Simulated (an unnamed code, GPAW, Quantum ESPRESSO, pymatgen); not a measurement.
# MnSi (Brownleeite): a ladder of relaxations against experiment, part 2 of 2

A determination of MnSi (Brownleeite) (doi:10.1017/S0885715600017504, 1991; from the Crystallography Open Database) has the symmetry P2_13 by its coordinates and, in the standard setting, a = 4.5559 Å; the temperature isn't stated. Of 2 other database entries left by a screen for date, conditions and known doubts (one for each paper, copies merged, outliers from papers on other subjects dropped), 2 agree within 0.3 % on the edges; their volumes differ by -0.5 to +0.1 %. An edge of 4.5598 Å at 298 K is reported in arxiv:cond-mat/0702460. The calculations give a static lattice, without the thermal and zero-point expansion that the measured cell holds, so a cell somewhat smaller than measured can be the better one. How near does each level of theory come, and at what cost?

Plane-wave DFT relaxations.

So far, conv a (Å): step 2 (PBE, the base run) 4.52; step 3 (LDA) 4.43; step 4 (PBEsol) 4.47.

**5. r2SCAN**

Level of this step: DFT, r2SCAN, plane waves, PAW files of the set soft_1, scalar-relativistic, ferromagnetic start, cell and ions relaxed at zero pressure, no thermal or zero-point expansion; PAW set soft_1 (unnamed code).

One rung up, r2SCAN tells covalent, metallic and weak bonds apart. The cutoff is 500 eV.

Contents of input.yaml:

```yaml
crystal:
  lattice:
    - [4.5559, 0.0, 0.0]
    - [0.0, 4.5559, 0.0]
    - [0.0, 0.0, 4.5559]
  atoms:
    - { symbol: Mn, position: [0.1395, 0.1395, 0.1395], spin: 4.0 }
    - { symbol: Mn, position: [0.3605, 0.8605, 0.6395], spin: 4.0 }
    - { symbol: Mn, position: [0.6395, 0.3605, 0.8605], spin: 4.0 }
    - { symbol: Mn, position: [0.8605, 0.6395, 0.3605], spin: 4.0 }
    - { symbol: Si, position: [0.8474, 0.8474, 0.8474] }
    - { symbol: Si, position: [0.6526, 0.1526, 0.3474] }
    - { symbol: Si, position: [0.3474, 0.6526, 0.1526] }
    - { symbol: Si, position: [0.1526, 0.3474, 0.6526] }
magnetization:
  spin_polarized: true
kpoints:
  mp_grid: { grid: [7, 7, 7] }
scf:
  occupations: { method: fermi_dirac, width: 0.05 }
hamiltonian:
  xc: r2scan
  pseudopotentials: { kind: paw, paw: { folder: soft_1 } }
relax:
  f_tol: 0.01
  max_steps: 60
  cell: { stress_tol: 0.02 }
output:
  forces: true
  stress: true
```

On the command line:

```
dft run input.yaml --threads 4 --pin off --max-ram 16384MiB --backend cpu --events-out ev --progress --plain --runs-dir out
```

Numbers of over 12 decimals in the logs are rounded to 6 here.

Log:

```text
[...]
Crystal: 8 atoms, lattice volume = 94.563 Å³
Basis set: ecut = 500 eV, 2373 PW (Γ), exchange–correlation on 144×144×144 points (64 copies of the dense FFT grid, shifted against one another)
Bands: 56, of which v1, the nominal top of the filled ones, is band 38 counted from 1 (37 counted from 0)
Symmetry: 12 space group operations
[...]
- { symbol: Mn, position: [0.360931, 0.860931, 0.639069] }
    - { symbol: Mn, position: [0.639069, 0.360931, 0.860931] }
    - { symbol: Mn, position: [0.860931, 0.639069, 0.360931] }
    - { symbol: Si, position: [0.845254, 0.845254, 0.845254] }
    - { symbol: Si, position: [0.654746, 0.154746, 0.345254] }
    - { symbol: Si, position: [0.345254, 0.654746, 0.154746] }
    - { symbol: Si, position: [0.154746, 0.345254, 0.654746] }
[key lines of the parts left out:]
SCF converged after 11 iterations
Magnetization: 8.1072 μB (42.0536 up, 33.9464 down)
Free energy (F): -18174.814605 eV
Fermi energy:    15.677521 eV
P = ⅓ Tr σ = -0.0092 GPa (-0.092 kbar)
```

Run time: 98 s. Hardware: 4 threads of Arm Neoverse V1, shared host; peak memory 0.72 GiB; 6.3 min of CPU time.

The PAW files were generated with PBE; the program regenerates their frozen core for this functional.

Conventional cell: a = 4.5604 Å (+0.10 %); volume 11.855 Å³ an atom; total moment 8.11 μB a primitive cell.

r2SCAN: volume error +0.3 %, against -2.4 % for PBE; the edges move by 0.93 % at most. The moment changes too, from 3.92 to 8.11 μB, and moment and volume are coupled.

**6. PBE (QE, GBRV)**

PBE is run once more in Quantum ESPRESSO, as an independent check.

Contents of pw.in:

```
&control
  calculation = 'vc-relax'
  pseudo_dir = './'
  outdir = './tmp'
  disk_io = 'none'
  tstress = .true.
  tprnfor = .true.
  forc_conv_thr = 3.89e-04
  etot_conv_thr = 1.0e-4
  nstep = 60
/
&system
  ibrav = 0
  nat = 8
  ntyp = 2
  ecutwfc = 40
  ecutrho = 240
  occupations = 'smearing'
  smearing = 'fd'
  degauss = 0.00367
  nspin = 2
  starting_magnetization(1) = 0.60
/
&electrons
  conv_thr = 4.0e-08
  mixing_beta = 0.4
  electron_maxstep = 120
/
&ions
/
&cell
  press_conv_thr = 0.15
/
ATOMIC_SPECIES
  Mn 54.938 mn_pbe_v1.5.uspp.F.UPF
  Si 28.085 si_pbe_v1.uspp.F.UPF
CELL_PARAMETERS angstrom
  4.55590000 0.00000000 0.00000000
  0.00000000 4.55590000 0.00000000
  0.00000000 0.00000000 4.55590000
ATOMIC_POSITIONS crystal
  Mn 0.13950000 0.13950000 0.13950000
  Mn 0.36050000 0.86050000 0.63950000
  Mn 0.63950000 0.36050000 0.86050000
  Mn 0.86050000 0.63950000 0.36050000
  Si 0.84740000 0.84740000 0.84740000
  Si 0.65260000 0.15260000 0.34740000
  Si 0.34740000 0.65260000 0.15260000
  Si 0.15260000 0.34740000 0.65260000
K_POINTS automatic
  7 7 7 0 0 0
```

On the command line:

```
OMP_NUM_THREADS=1 mpirun -n 4 pw.x -nk 4 -in pw.in > pw.x.log
```

Log:

```text
Program PWSCF v.7.5 starts

     This program is part of the open-source Quantum ESPRESSO suite
     for quantum simulation of materials; please cite
         "P. Giannozzi et al., J. Phys.:Condens. Matter 21 395502 (2009);
         "P. Giannozzi et al., J. Phys.:Condens. Matter 29 465901 (2017);
         "P. Giannozzi et al., J. Chem. Phys. 152 154105 (2020);
          URL
[...]
0.00000000   0.00000177   0.00000000            0.00        0.26        0.00
   0.00000000   0.00000000   0.00000177            0.00        0.00        0.26

     Message from routine punch:
     Nothing written, as per user request (disk_io='none')

     [... timings left out ...]
=------------------------------------------------------------------------------=
   JOB DONE.
=------------------------------------------------------------------------------=
[key lines of the parts left out:]
!    total energy              =    -883.49084499 Ry
total magnetization       =     3.93 Bohr mag/cell
the Fermi energy is    16.0030 ev
convergence has been achieved in  18 iterations
```

Conventional cell: a = 4.5175 Å (-0.84 %); volume 11.524 Å³ an atom; total moment 3.93 μB a primitive cell.

PBE (QE, GBRV): volume error -2.5 %, against -2.4 % for PBE; the edges move by 0.02 % at most.

**7. PBE-D3(BJ)**

A dispersion term is added to PBE, to see how much it pulls the cell in.

Changes to input.yaml since step 5:

```diff
@@ -21,4 +21,5 @@
 hamiltonian:
-  xc: r2scan
+  xc: pbe
   pseudopotentials: { kind: paw, paw: { folder: soft_1 } }
+  dispersion: d3bj
 relax:
```

On the command line:

```
dft run input.yaml --threads 4 --pin off --max-ram 16384MiB --backend cpu --events-out ev --progress --plain --runs-dir out
```

Log:

```text
[...]
Crystal: 8 atoms, lattice volume = 94.563 Å³
Basis set: ecut = 420 eV, 1839 PW (Γ), exchange–correlation on 64×64×64 points (8 copies of the dense FFT grid, shifted against one another)
Bands: 56, of which v1, the nominal top of the filled ones, is band 38 counted from 1 (37 counted from 0)
Symmetry: 12 space group operations
[...]
- { symbol: Mn, position: [0.362693, 0.862693, 0.637307] }
    - { symbol: Mn, position: [0.637307, 0.362693, 0.862693] }
    - { symbol: Mn, position: [0.862693, 0.637307, 0.362693] }
    - { symbol: Si, position: [0.845532, 0.845532, 0.845532] }
    - { symbol: Si, position: [0.654468, 0.154468, 0.345532] }
    - { symbol: Si, position: [0.345532, 0.654468, 0.154468] }
    - { symbol: Si, position: [0.154468, 0.345532, 0.654468] }
[key lines of the parts left out:]
SCF converged after 8 iterations
Magnetization: 3.7981 μB (39.8991 up, 36.1009 down)
Free energy (F): -18145.883090 eV
Fermi energy:    16.561580 eV
P = ⅓ Tr σ = 0.0006 GPa (0.006 kbar)
```

Elapsed: 59 s, on 4 threads; peak memory 0.52 GiB; 3.8 min of CPU time.

Conventional cell: a = 4.4725 Å (-1.83 %); volume 11.183 Å³ an atom; total moment 3.80 μB a primitive cell.

PBE-D3(BJ): volume error -5.4 %, against -2.4 % for PBE; the edges move by 1.02 % at most.

**8. PBE-D4**

Semilocal functionals miss long-range dispersion, so an attractive term is added, which should shrink the cell. D4 scales its coefficients with the atomic charges, which D3 doesn't.

Changes to input.yaml since step 7:

```diff
@@ -23,3 +23,3 @@
   pseudopotentials: { kind: paw, paw: { folder: soft_1 } }
-  dispersion: d3bj
+  dispersion: d4
 relax:
```

Log:

```text
[...]
Crystal: 8 atoms, lattice volume = 94.563 Å³
Basis set: ecut = 420 eV, 1839 PW (Γ), exchange–correlation on 64×64×64 points (8 copies of the dense FFT grid, shifted against one another)
Bands: 56, of which v1, the nominal top of the filled ones, is band 38 counted from 1 (37 counted from 0)
Symmetry: 12 space group operations
[...]
- { symbol: Mn, position: [0.362742, 0.862742, 0.637258] }
    - { symbol: Mn, position: [0.637258, 0.362742, 0.862742] }
    - { symbol: Mn, position: [0.862742, 0.637258, 0.362742] }
    - { symbol: Si, position: [0.845509, 0.845509, 0.845509] }
    - { symbol: Si, position: [0.654491, 0.154491, 0.345509] }
    - { symbol: Si, position: [0.345509, 0.654491, 0.154491] }
    - { symbol: Si, position: [0.154491, 0.345509, 0.654491] }
[key lines of the parts left out:]
SCF converged after 5 iterations
Magnetization: 3.8056 μB (39.9028 up, 36.0972 down)
Free energy (F): -18146.063784 eV
Fermi energy:    16.536792 eV
P = ⅓ Tr σ = 0.0002 GPa (0.002 kbar)
```

The job ended after 58 s (4 threads; peak memory 0.53 GiB).

Conventional cell: a = 4.4745 Å (-1.79 %); volume 11.198 Å³ an atom; total moment 3.81 μB a primitive cell.

PBE-D4: volume error -5.3 %, against -2.4 % for PBE; the edges move by 0.97 % at most.

**9. All runs together**

```csv
run,Δa (%),ΔV (%),largest atom shift from the start (Å),wall time
PBE,-0.82,-2.4,0.024,46 s
LDA,-2.82,-8.2,0.016,67 s
PBEsol,-1.85,-5.4,0.019,59 s
r2SCAN,+0.10,+0.3,0.017,98 s
"PBE (QE, GBRV)",-0.84,-2.5,0.023,-
PBE-D3(BJ),-1.83,-5.4,0.017,59 s
PBE-D4,-1.79,-5.3,0.017,58 s
```

Shifts are changes of fractional coordinates times the final cell. The unnamed code times are on 4 threads of Arm Neoverse V1, shared host.

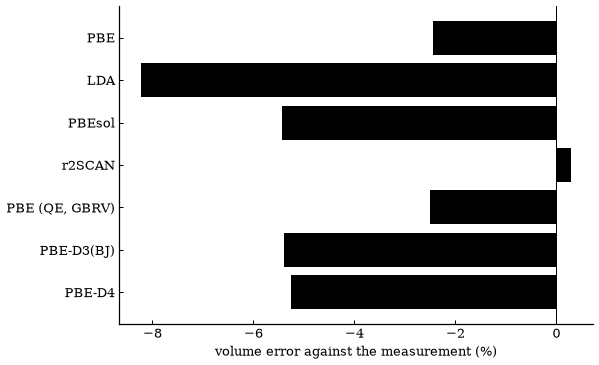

Volume error of each run; bars to the left are cells smaller than measured.

**10. Results**

- measured volume: 11.820 Å³ an atom
- range over the levels shown, base settings: -8.2 to +0.3 %
- a, r2SCAN: 4.5604 Å (measured 4.5559 Å)

**Reading.** Among the levels shown here at base settings, second runs of a level in another program or with other potentials apart, nearest the measured volume is r2SCAN (+0.3 %) and furthest LDA (-8.2 %). Thermal and zero-point motion add to the measured volume, from a few tenths of a percent in stiff or open networks to a few percent in soft salts, soft metals and crystals of the lightest elements, and a static lattice lacks it, so the fair target lies somewhat below the measured value, by an amount that wasn't calculated. The other entries differ from the reference by up to 0.5 % in volume. The order among levels that lie close together is therefore not settled, and convergence was looked at for the base level at most. Even PBE lies below the measured volume. Dispersion changes the volume by -2.9 points in PBE-D3(BJ) and -2.8 points in PBE-D4. Pairwise terms ignore metallic screening; in a metal they tend to overbind, and a gain from them may be a cancelling of errors. PBE (QE, GBRV) lands -0.1 points from the PBE run in the unnamed code; its own cutoff and mesh weren't tested. All magnetic runs start ferromagnetic and no other order was tried. Where the real compound is an antiferromagnet or a paramagnet, as most 3d oxides, halides and chalcogenides are, the errors mix the functional with the wrong order and are no fair test of it. Among the unnamed-code levels shown, wall times run from 46 s (PBE) to 98 s (r2SCAN); they depend on the number of relaxation steps and on a shared host as well as on the functional. The series held 19 more runs that this account leaves out, of which 7 used unsound settings on purpose and 1 other didn't finish. Further levels at base settings are among them, so «nearest», «furthest» and the ranges hold for the levels shown alone.

[Logs are printed without paths, hosts, clocks, repeated set-up lines and the standing remarks that a program may print on its own settings, such as how far it seeks lower states.]

[Hosts, paths, dates, database ids (printed as entryN), source tags and the programs' standing remarks are cut or masked in the printed files.]

[Quantum ESPRESSO's closing line is left out.]
